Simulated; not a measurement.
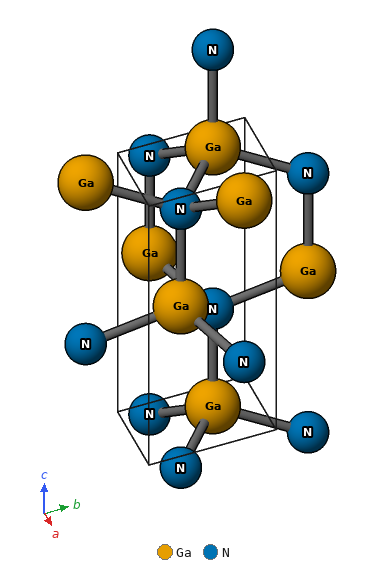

Drawn in the ball-and-stick manner and seen from a general direction. The parallelepiped is the conventional unit cell. Bonded atoms from the next cells complete the picture.

GaN, space group P6_3mc (No. 186), a = 3.18 Å, b = 3.18 Å, c = 5.19 Å, α = 90.00°, β = 90.00°, γ = 120.00°.

Computational set-up: DFT PBEsol, scalar-relativistic, plane waves, PAW, plane waves up to 420 eV, Brillouin-zone sampling on a 12×12×6 mesh, no spin polarisation.

What is the electronic character?

Answer. A semiconductor at this level, with a gap of 1.88 eV on the k-mesh (the true edges may lie between mesh points, so the gap can be somewhat smaller).

How strongly do the electrons screen (ε∞)?

Answer. ε∞ averages 5.9.

It goes back to a structure listed in the Materials Project. Earlier steps of the study may have refined or changed the cell and positions. It was run through an electronic-structure code as a DFT input.

Timing: the PBEsol phonon run behind this took 3.4 min on 4 threads of AMD EPYC (Zen 3), with a peak memory of 1.8 GiB. The host was shared, so the time is rough. The program was a development build.
